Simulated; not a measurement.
# The crystal structure of KCdCl₃

KCdCl₃, orthorhombic, space group Pnma (No. 62), with a = 8.475 Å, b = 3.903 Å and c = 14.138 Å. The picture shows the structure after relaxing cell and atoms with LDA.

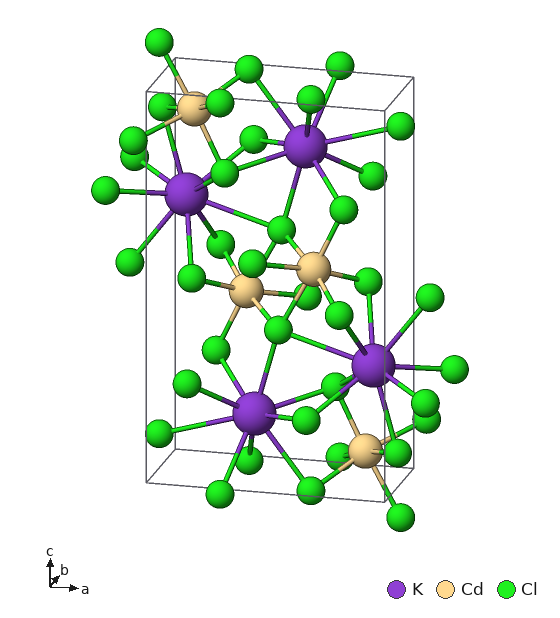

The frame is the conventional cell. Atoms beyond the cell are drawn where they complete the neighbours of those inside.

Around each K lie nine Cl, at the corners of a distorted tricapped trigonal prism, eight at 3.11–3.30 Å and one at 3.53 Å. Around each Cd lie six Cl, at the corners of a distorted octahedron, one at 2.48 Å and five at 2.59–2.65 Å. The CdCl₆ octahedra share edges with one another. Taken together, the bonds run through the whole crystal in three dimensions.

The conventional cell holds 4 formula units in 467.6 Å³, which makes a density of 3.66 g/cm³. The structure is taken as given: this run doesn't tell whether it is the form that the compound takes at room conditions.

Cost of the run (cell relaxation, LDA, KCdCl3, 20 atoms, k-mesh 3×7×2, cutoff 420 eV): 87 s of wall time on 4 threads of Arm Neoverse V2, shared host.
